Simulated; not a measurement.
# BN (F-43m): ε∞ across the axis, mean against strain, fitted and tested on a withheld row

System: BN (F-43m), 1 B and 1 N in the cell. From the study “BN (F-43m) under biaxial strain in the (111) plane”.

Method: DFT PBE, scalar-relativistic, plane waves, PAW; PAW set soft_1. Settings shared by all rows: cutoff 420 eV, 12×12×12 k-mesh. Only the zone centre was solved, so an instability at another wavevector cannot show here.

Stress is positive in compression; energies are extrapolated to zero smearing, and E0 is that at rest; the axis is the normal of the plane; the edges not held and the atoms are relaxed in each cell.

Computed values, one withheld:

```tsv
strain (%)	ε∞ across the axis, mean
-4	4.4704
-3	4.5008
-2	?
-1	4.5731
0	4.6150
1	4.6608
2	4.7105
3	4.7641
4	4.8219
```

Q: Fit the rows given and predict the ε∞ across the axis, mean at strain = -2 %.

**Law.** No simple law fixes how ε∞ follows the strain; it is smooth while the state stays the same, so a cubic is fitted. In symbols, ε∞ = c0 + c1 x + c2 x² + c3 x³, x in %.

**Fit.** Least squares on 8 rows gives c0 = 4.61499, c1 = 0.043829, c2 = 0.0019458 and c3 = 6.6486e-6.

```tsv
strain (%)	computed	fit	computed − fit
-4	4.4704	4.47038	0.00002
-3	4.5008	4.50084	-0.00004
-1	4.5731	4.57310	0.00000
0	4.6150	4.61499	0.00001
1	4.6608	4.66077	0.00003
2	4.7105	4.71048	0.00002
3	4.7641	4.76417	-0.00007
4	4.8219	4.82186	0.00004
```

At zero strain ε∞ changes by 0.95 % for each percent of strain.

**Prediction.** At strain = -2 % the law predicts 4.53506. The computed value is 4.5350, within one unit of its last digit of the prediction. The row lies between fitted rows, so this is an interpolation. The miss is of the size of the rounding of the printed values.

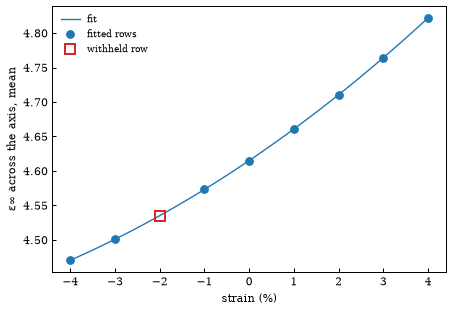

The rows, the fitted law and the withheld row.

Wall times in the study that this comes from, which may hold more runs than are used here (PBE, BN, 2 atoms, k-mesh 12×12×12, cutoff 420 eV), all on 4 threads of Intel Xeon at 2.50GHz (Skylake/Cascade Lake), shared host:

| run | runs | wall time |
| --- | --- | --- |
| cell relaxation | 10 | 2.9 to 13 s each |
| DFPT phonons | 9 | 12 to 14 s each |

[Logs are printed without paths, hosts, clocks, repeated set-up lines and the standing remarks that a program may print on its own settings, such as how far it seeks lower states.]

[Hosts, paths, dates, database ids (printed as entryN), source tags and the programs' standing remarks are cut or masked in the printed files.]
